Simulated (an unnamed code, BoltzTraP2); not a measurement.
# GaN: band edges, effective masses and transport

Aim: where do the bands of GaN have their extrema, how heavy are electrons and holes, and what Seebeck coefficient follows?

Calculated with the unnamed code; DFT PBEsol, scalar-relativistic, plane waves, PAW.

**What experiment says.**

For GaN, wurtzite (quoted literature value, sample not specified), “Momentum selectivity and anisotropy effects in the nitrogen K-edge resonant inelastic X-ray scattering from GaN” (2004, arxiv:cond-mat/0412304) quotes earlier work: band gap (experimental optical band gap (direct, Gamma)) 3.4 eV [Rounded literature optical gap quoted in passing for comparison with the calculation …].

“Temperature dependent photon emission spectra of free excitons in phonon field of GaN” (2005, arxiv:cond-mat/0501724) quotes from earlier work for GaN, wurtzite (literature value used as model input): effective mass (electron effective mass, quoted measured value) 0.2 m0 [literature value quoted in passing as well measured; method, direction and temperature …].

The database entry behind the starting cell differs from later determinations by our own check (about 0.3 % short, ideal inner coordinate), so it need not match the best structure at ambient conditions.

## (1) Set-up

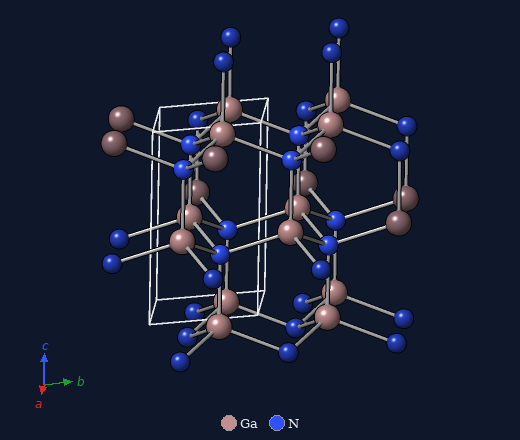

The cell as given, slightly off an axis (gallium pink, nitrogen blue). 2×2×1 cells are drawn. Some periodic images of atoms are drawn too.

Structure file:

```
Ga N
1.0
     3.18000    0.00000    0.00000
    -1.59000    2.75396    0.00000
     0.00000    0.00000    5.16600
Ga N
2 2
Direct
  0.33333 0.66667 0.00000
  0.66667 0.33333 0.50000
  0.33333 0.66667 0.37500
  0.66667 0.33333 0.87500
```

## (2) A first look on a coarse mesh

A coarse mesh with broad smearing shows cheaply whether there is a gap and how far the cell is from rest. The later settings follow from it.

Input file input.yaml:

```yaml
crystal:
  lattice:
    - [3.18, 0.0, 0.0]
    - [-1.59, 2.753961, 0.0]
    - [0.0, 0.0, 5.166]
  atoms:
    - { symbol: Ga, position: [0.333333, 0.666667, 0.0] }
    - { symbol: Ga, position: [0.666667, 0.333333, 0.5] }
    - { symbol: "N", position: [0.333333, 0.666667, 0.375] }
    - { symbol: "N", position: [0.666667, 0.333333, 0.875] }
kpoints:
  mp_grid: { grid: [6, 6, 4] }
hamiltonian:
  xc: pbesol
scf:
  occupations: { method: gaussian, width: 0.05 }
output:
  forces: true
  stress: true
  eigenvalues: true
```

Run with:

```
$ dft run input.yaml --threads 4 --pin off --max-ram 9216MiB --backend cpu --events-out ev --progress --plain --runs-dir out
```

Numbers of over 12 decimals in the logs are rounded to 6 here.

Log:

```text
Warning: the atoms were moved onto the symmetric positions of the space group found under crystal.symmetry.tolerance 1.0e-5 (fractional; no operation is sought that the atoms, as they stand in a round, miss by more than twice it, and no atom is moved by as much as it), and the run uses the moved positions. Before a round's move an operation carried an atom to 3.18e-6 Å from where it should land, the largest such dist [...]
Engine: dft, aarch64-unknown-linux-gnu
Pseudopotentials: kind: paw
Pseudopotential: Ga, paw, valence charge 13, recommended cutoff 420 eV (normal), Ga.paw
Pseudopotential: N, paw, valence charge 5, recommended cutoff 420 eV (normal), N.paw
Functional definition: PBEsol
  exchange = pbesol_x
  correlation = pbesol_c
Crystal: 4 atoms, lattice volume = 45.242 Å³
Basis set: ecut = 420 eV, 881 PW (Γ), exchange–correlation on 48×48×72 points (8 copies of the dense FFT grid, shifted against one another)
Bands: 22, of which v1, the nominal top of the filled ones, is band 18 counted from 1 (17 counted from 0)
Symmetry: 12 space group operations
Space group: P63mc (ITA 186), of the structure as read, at distance tolerance 3.6e-5 Å
k-points: 21 of 144 (time reversal used)
Non-local potential: Ga, projectors of the file, l = 0: 2, l = 1: 2, l = 2: 3, l = 3: 1
Non-local potential: N, projectors of the file, l = 0: 2, l = 1: 2, l = 2: 1
PAW form: soft (Blöchl's): semilocal exchange-correlation on the pseudo side does not see the compensation charge
PAW frozen core: Ga, regenerated for the run's functional, and the local potential with it (the file was generated under x = pbe(κ = 0.804, μ = 0.219515), c = pbe(β = 0.066725))
PAW frozen core: N, regenerated for the run's functional, and the local potential with it (the file was generated under x = pbe(κ = 0.804, μ = 0.219515), c = pbe(β = 0.066725))
PAW one-centre angular grid: Ga, 590 points (default); XC on 64 Gauss nodes
PAW one-centre angular grid: N, 110 points (default); XC on 64 Gauss nodes
Initial density: superposition of atomic densities (neutral atoms: chi_scale 0, normalization atom), corrected by the library's trained network
Initial wavefunctions: pseudopotential atomic-orbital guess
Functional: x = pbesol(κ = 0.804, μ = 0.123457), c = pbesol(β = 0.046)
SCF iter   1: F=—  HF=-8245.706290 eV  |F-HF|=—  |Δ(HF+E_count)|=         —  Δρ=1.25e-2  dr2=6.84e-2  ethr=1.77e-3  ⟨swp⟩=5.1  Hψ=1850  notcnv=0
preconditioner: auto → Resta (q_TF=auto, 2.626 Å⁻¹)  ε∞=5.0  [insulator: Δε(μ)=1.813 eV  Ē_g=16.532 eV  σ=0.050 eV  W_gap=1.00  n_scr=22 (ndim 8)  ℏωp=33.1 eV  f_vac=0.008  D(μ)=0.00/eV (n_scr^D=0)  ε∞_Penn≈5.0]
SCF iter   2: F=—  HF=-8245.686913 eV  |F-HF|=—  |Δ(HF+E_count)|=   1.94e-2  Δρ=1.88e-3  dr2=1.64e-3  ethr=1.90e-4  ⟨swp⟩=2.1  Hψ=820  notcnv=0
SCF iter   3: F=—  HF=-8245.686714 eV  |F-HF|=—  |Δ(HF+E_count)|=   1.99e-4  Δρ=8.68e-4  dr2=2.51e-4  ethr=4.57e-6  ⟨swp⟩=2.1  Hψ=596  notcnv=0
SCF iter   4: F=—  HF=-8245.686734 eV  |F-HF|=—  |Δ(HF+E_count)|=   2.00e-5  Δρ=1.35e-4  dr2=9.73e-6  ethr=6.96e-7  ⟨swp⟩=2.0  Hψ=840  notcnv=0
SCF iter   5: F=—  HF=-8245.686710 eV  |F-HF|=—  |Δ(HF+E_count)|=   2.34e-5  Δρ=1.02e-4  dr2=2.84e-6  ethr=2.70e-8  ⟨swp⟩=2.0  Hψ=836  notcnv=0
SCF iter   6: F=—  HF=-8245.686711 eV  |F-HF|=—  |Δ(HF+E_count)|=   1.29e-6  Δρ=2.49e-5  dr2=1.88e-7  ethr=7.88e-9  ⟨swp⟩=2.0  Hψ=793  notcnv=0
SCF iter   7: F=-8245.686712 eV  HF=-8245.686712 eV  |F-HF|=5.51e-9  |Δ(HF+E_count)|=   1.19e-7  Δρ=3.41e-6  dr2=5.54e-9  ethr=2.78e-10  ⟨swp⟩=4.3  Hψ=1717  notcnv=0
SCF 1 converged in 7 iterations: F = -8245.686712 eV  dr2 = 5.54e-9
  greatest PAW one-centre occupation: 0.995 electrons in one spin orbital (limit 2), on the Ga atom at site 1 (counted from 0), in its partial waves of l = 2
SCF converged after 7 iterations
Free energy (F): -8245.686712 eV
Harris-Foulkes:  -8245.686712 eV  (|F-HF|=5.51e-9)
Internal energy: -8245.686712 eV  (E = F + TS)
E sigma→0 (E₀):  -8245.686712 eV
Fermi energy:    10.667776 eV
--- Per-component energies (eV) ---
  E_band       = -10.468357
  E_kinetic    = 494.030034
  E_local      = -3889.019518  (includes V_loc(G=0)·N_el)
  E_nonlocal   = 951.099146
  E_hartree    = 1787.887310
  E_xc         = -255.580710
  E_vxc        = -267.991218  (∫ρ·V_xc dr)
  E_paw        = -4152.058524  (= ΣΔE_a)
  E_vpaw       = -874.361995  (= ΣTr[D̂ρ^β])
  E_aug_tail   = 0.000042  (compensation charges beyond the density's cutoff)
  E_ewald      = -3183.826644
  E_core_change = 1.782153  (= ΣΔE_core)
  E_smearing   = -0.000000  (= −TS)
  E_closure    = -0.000000  (closes the sum)
  Σ components = -8245.686712   (vs F -8245.686712, Δ=0.00e0)
--- Forces (eV/Å), atoms counted from 1 ---
  atom   1  Ga     0.00000000    -0.00000000    -0.13323266
  atom   2  Ga     0.00000000     0.00000000    -0.13323266
  atom   3  N      0.00000000    -0.00000000     0.13323044
  atom   4  N     -0.00000000     0.00000000     0.13323044
  max |Σ_I F_I| component: 4.44e-6 eV/Å
--- Stress (GPa, compression-positive) ---
        0.333873       0.000000       0.000000
        0.000000       0.333873       0.000000
        0.000000       0.000000       2.370304
  P = ⅓ Tr σ = 1.0127 GPa (10.127 kbar)
--- Band table (eV; the first three rows and the last of 21) ---
  k-point 0: bands = [... 14 lower, 8.6403, 9.6523, 9.7141, 9.7141, 11.6205, 13.9304, 18.8608, 19.5293]
  k-point 1: bands = [... 14 lower, 8.7899, 8.7899, 9.5496, 9.5496, 12.8135, 14.0386, 18.4708, 19.2275]
  k-point 2: bands = [... 14 lower, 9.1631, 9.1631, 9.1631, 9.1631, 13.9363, 13.9363, 18.1436, 18.1436]
  k-point 20: bands = [... 14 lower, 5.4227, 5.4227, 8.1910, 8.1910, 16.1124, 16.1124, 16.9118, 16.9118]
```

Wall time 0.65 s (4 threads of Arm Neoverse V2, shared host); peak memory 0.32 GiB; 2 s of CPU time.

Reading the cycles: dr2 is the Hartree energy of the density residual (eV), the measure of convergence; HF is the Harris–Foulkes estimate of the energy, which meets the free energy F at convergence.

A gap read on the k-mesh alone can miss the band edges.

Numbers from this step:

* free energy: -8245.6867 eV
* pressure: 1.013 GPa
* energy per atom: -2061.4217 eV
* volume per atom: 11.31 Å³
* VBM k: 0, 0, 0
* CBM k: 0, 0, 0
* gap on the ground-state mesh: 1.906 eV
* direct gap on the ground-state mesh: 1.906 eV

Force by atom:

```
atom  x (eV/Å)  y (eV/Å)  z (eV/Å)   size
 Ga1     0.000     0.000    -0.133  0.133
 Ga2     0.000     0.000    -0.133  0.133
  N3     0.000     0.000     0.133  0.133
  N4     0.000     0.000     0.133  0.133
```

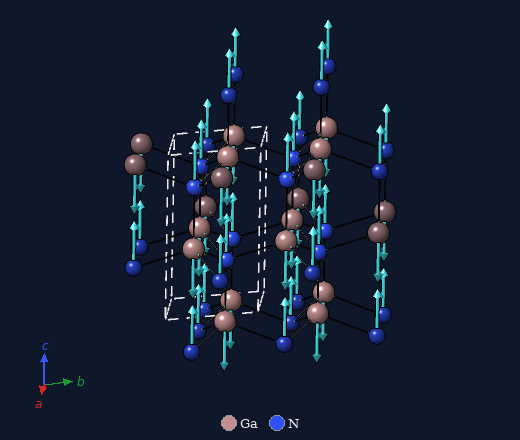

Force as arrows, the longest 0.133 eV/Å. 2×2×1 cells are drawn. Some periodic images of atoms are drawn too.

The cell starts compressed (1.0 GPa), and the mesh shows a gap of 1.91 eV.

## (3) Run at the given cell

The cell keeps its given size, so that the results do not carry the functional's error in volume. The ions relax in it.

input.yaml, the sections that differ from step 2:

```yaml
kpoints:
  mp_grid: { grid: [12, 12, 6] }
scf:
  occupations: { method: gaussian, width: 0.02 }
output:
  forces: true
  stress: true
  eigenvalues: true
  populations: true
  write_density: true
  write_potential: true
  elf: true
  volumetric_format: npy
relax:
  adjacent_minimum: "off"
  f_tol: 0.001
  max_steps: 60
# crystal, hamiltonian: as in step 2
```

Log:

```text
[...]
Warning: output.stress: scf.convergence.dr2_threshold = 1e-9 eV (the default of a walk held to its f_tol) is looser than the 4e-10 eV advised for a printed stress (1e-10 eV for each atom of the cell: 4). What an SCF threshold leaves in a stress goes as its square root, and in the free energy as the threshold itself, and one threshold admits the most on a small cell: [figures from the program's tests cut] Every solve  [...]
[...]
Crystal: 4 atoms, lattice volume = 45.242 Å³
Basis set: ecut = 420 eV, 881 PW (Γ), exchange–correlation on 48×48×72 points (8 copies of the dense FFT grid, shifted against one another)
Bands: 22, of which v1, the nominal top of the filled ones, is band 18 counted from 1 (17 counted from 0)
Symmetry: 12 space group operations
[...]
k-points: 76 of 864 (time reversal used)
[...]
SCF iter   1: F=—  HF=-8245.711841 eV  |F-HF|=—  |Δ(HF+E_count)|=         —  Δρ=1.27e-2  dr2=7.05e-2  ethr=1.77e-3  ⟨swp⟩=5.3  Hψ=6983  notcnv=0
[...]
SCF iter   7: F=-8245.691726 eV  HF=-8245.691726 eV  |F-HF|=5.26e-9  |Δ(HF+E_count)|=   1.07e-7  Δρ=3.13e-6  dr2=4.65e-9  ethr=2.78e-10  ⟨swp⟩=7.0  Hψ=9436  notcnv=0
SCF 1 converged in 7 iterations: F = -8245.691726 eV  dr2 = 4.65e-9
[...]
relax step   1: F+E_penalty+E_count = -8245.69172583 eV  Δ(F+E_penalty+E_count) = +0.000e0 eV  max|allowed force component| = 1.330e-1 eV/Å  Δτ_max = 0.0000 Å  (7 SCF iters, dr2 threshold 1.00e-7 eV, accepted)
[...]
iter 1 solved again at ethr=6.13e-8 eV; its pass at ethr=3.10e-3 eV (dr2=2.21e-5 eV) is discarded
[...]
SCF iter   3: F=-8245.692449 eV  HF=-8245.692449 eV  |F-HF|=1.48e-8  |Δ(HF+E_count)|=   1.34e-6  Δρ=1.93e-5  dr2=1.40e-7  ethr=3.07e-9  ⟨swp⟩=6.0  Hψ=11682  notcnv=0
SCF 2 converged in 3 iterations: F = -8245.692449 eV  dr2 = 1.40e-7
relax step   2: F+E_penalty+E_count = -8245.69244859 eV  Δ(F+E_penalty+E_count) = -7.228e-4 eV  max|allowed force component| = 9.277e-2 eV/Å  Δτ_max = 0.0016 Å  (3 SCF iters, dr2 threshold 1.11e-6 eV, accepted)
SCF iter   1: F=—  HF=-8245.693202 eV  |F-HF|=—  |Δ(HF+E_count)|=         —  Δρ=7.61e-4  dr2=1.22e-4  ethr=3.34e-6  ⟨swp⟩=2.9  Hψ=4710  notcnv=0
[...]
SCF iter   4: F=-8245.693153 eV  HF=-8245.693153 eV  |F-HF|=7.45e-8  |Δ(HF+E_count)|=   2.46e-8  Δρ=1.27e-5  dr2=4.67e-8  ethr=1.49e-9  ⟨swp⟩=8.9  Hψ=12480  notcnv=0
SCF 3 converged in 4 iterations: F = -8245.693153 eV  dr2 = 4.67e-8
relax step   3: F+E_penalty+E_count = -8245.69315250 eV  Δ(F+E_penalty+E_count) = -7.039e-4 eV  max|allowed force component| = 2.787e-3 eV/Å  Δτ_max = 0.0037 Å  (4 SCF iters, dr2 threshold 5.38e-7 eV, accepted)
[...]
relax step   4: F+E_penalty+E_count = -8245.69315255 eV  Δ(F+E_penalty+E_count) = -5.156e-8 eV  max|allowed force component| = 2.765e-3 eV/Å  Δτ_max = 0.0000 Å  (5 SCF iters, accepted)
SCF iter   1: F=—  HF=-8245.693169 eV  |F-HF|=—  |Δ(HF+E_count)|=         —  Δρ=2.65e-5  dr2=1.45e-7  ethr=4.07e-9  ⟨swp⟩=2.0  Hψ=4256  notcnv=0
[...]
SCF iter   4: F=-8245.693153 eV  HF=-8245.693153 eV  |F-HF|=1.20e-10  |Δ(HF+E_count)|=  7.82e-11  Δρ=6.69e-7  dr2=1.81e-10  ethr=2.78e-12  ⟨swp⟩=6.0  Hψ=7919  notcnv=0
SCF 5 converged in 4 iterations: F = -8245.693153 eV  dr2 = 1.81e-10
relax step   5: F+E_penalty+E_count = -8245.69315319 eV  Δ(F+E_penalty+E_count) = -6.334e-7 eV  max|allowed force component| = 2.977e-4 eV/Å  Δτ_max = 0.0001 Å  (4 SCF iters, accepted)
SCF converged after 4 iterations
Free energy (F): -8245.693153 eV
[...]
Internal energy: -8245.693153 eV  (E = F + TS)
E sigma→0 (E₀):  -8245.693153 eV
Fermi energy:    10.660906 eV
[...]
--- Forces (eV/Å), atoms counted from 1 ---
  atom   1  Ga    -0.00000000    -0.00000000     0.00029800
  atom   2  Ga     0.00000000     0.00000000     0.00029800
  atom   3  N      0.00000000    -0.00000000    -0.00029742
  atom   4  N     -0.00000000     0.00000000    -0.00029742
  max |Σ_I F_I| component: 1.15e-6 eV/Å
--- Stress (GPa, compression-positive) ---
        0.744899       0.000000       0.000000
        0.000000       0.744899      -0.000000
        0.000000       0.000000       1.595328
  P = ⅓ Tr σ = 1.0284 GPa (10.284 kbar)
--- Band table (eV; the first three rows and the last of 76) ---
  k-point 0: bands = [... 14 lower, 8.6378, 9.6742, 9.7003, 9.7003, 11.6214, 13.9109, 18.8656, 19.5272]
  k-point 1: bands = [... 14 lower, 8.7057, 8.8576, 9.6260, 9.6260, 12.3045, 13.9683, 18.6703, 19.5581]
  k-point 2: bands = [... 14 lower, 8.8930, 8.8930, 9.4244, 9.4244, 13.2950, 14.0667, 18.2630, 18.6894]
  k-point 75: bands = [... 14 lower, 5.4031, 5.4031, 8.2104, 8.2104, 16.0993, 16.0993, 16.9351, 16.9351]
--- Relaxed structure (5 steps of the walk, 5 accepted, 0 SCFs on fresh bases) ---
  F+E_penalty+E_count = -8245.69315319 eV   max|allowed force component| = 2.977e-4 eV/Å
  atoms:
    - { symbol: Ga, position: [0.333333, 0.666667, -0.0010513] }
    - { symbol: Ga, position: [0.666667, 0.333333, 0.498949] }
    - { symbol: N, position: [0.333333, 0.666667, 0.376051] }
    - { symbol: N, position: [0.666667, 0.333333, 0.876051] }
--- Löwdin populations: 4 sites ---
  site symbol       q [e]
     0     Ga     12.2508
     1     Ga     12.2508
     2      N      5.7119
     3      N      5.7119
  spilling = 0.002075 (of n_electrons = 36.000000)
```

The job ended after 8 s (4 threads; peak memory 0.42 GiB; 30 s of CPU time).

Step by step:

```
step  energy less that of the first step (eV)  largest force component (eV/Å)
   1                                   0.0000                          0.1330
   2                                  -0.0007                          0.0928
   3                                  -0.0014                          0.0028
   4                                  -0.0014                          0.0028
   5                                  -0.0014                          0.0003
```

Forces are held to the 12 operations that the run works with; a distortion that breaks them can't arise in this run.

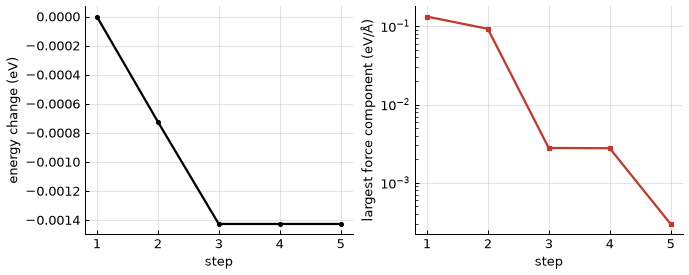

Energy and largest force along the relaxation.

The relaxed structure:

```xyz
4
Lattice="3.1800 0.0000 0.0000 -1.5900 2.7540 0.0000 0.0000 0.0000 5.1660" Properties=species:S:1:pos:R:3 pbc="T T T"
Ga    0.0000    1.8360   -0.0054
Ga    1.5900    0.9180    2.5776
N     0.0000    1.8360    1.9427
N     1.5900    0.9180    4.5257
```

Numbers from this step:

```yaml
free_energy: -8245.6932 eV
pressure: 1.028 GPa
energy_per_atom: -2061.4233 eV
gap_on_the_ground_state_mesh: 1.921 eV
direct_gap_on_the_ground_state_mesh: 1.921 eV
```

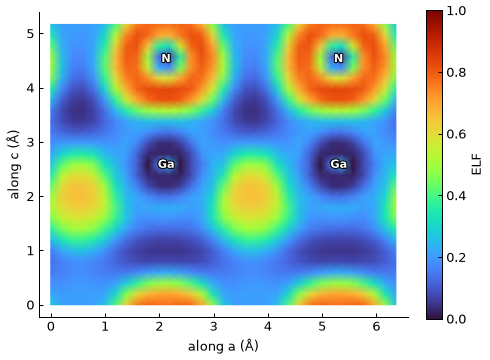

ELF in the ac plane at fractional y = 0.333, with atoms of Ga and N within 0.2 Å of it. It is the smooth field of the valence electrons, not physical close to the nuclei.

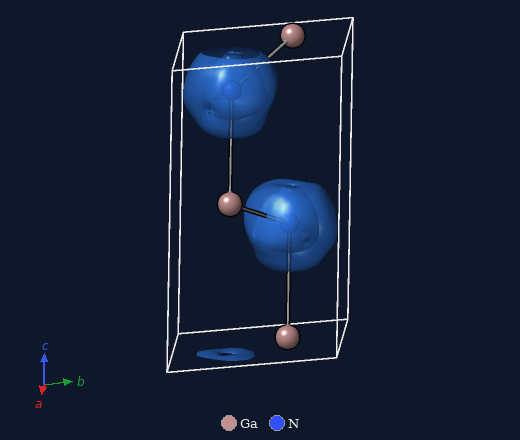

Surface of ELF = 0.77.

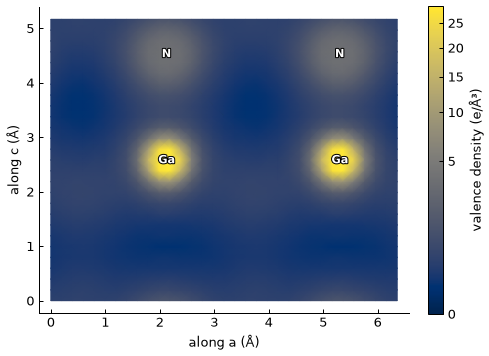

Valence density in the ac plane at fractional y = 0.333, with atoms of Ga and N within 0.2 Å of it. It is the smooth field of the valence electrons, not physical close to the nuclei. The colour scale is stretched toward low values.

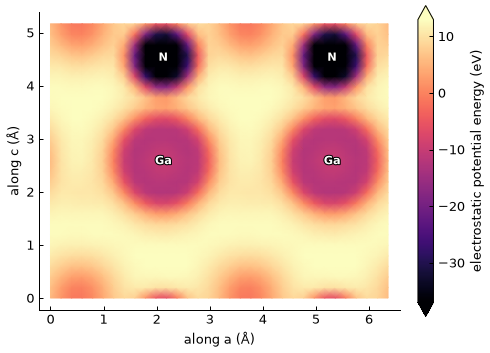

Electrostatic potential energy in the ac plane at fractional y = 0.333, with atoms of Ga and N within 0.2 Å of it. With pseudopotentials it is smooth inside the atoms' cores, unlike the true potential.

(Part 1 of 4 ends here.)

[Launcher and loader lines and one remark on files are left out of these logs.]

[Logs are printed without paths, hosts, clocks, repeated set-up lines and the standing remarks that a program may print on its own settings, such as how far it seeks lower states.]

[Hosts, paths, dates, database ids (printed as entryN), source tags and the programs' standing remarks are cut or masked in the printed files.]
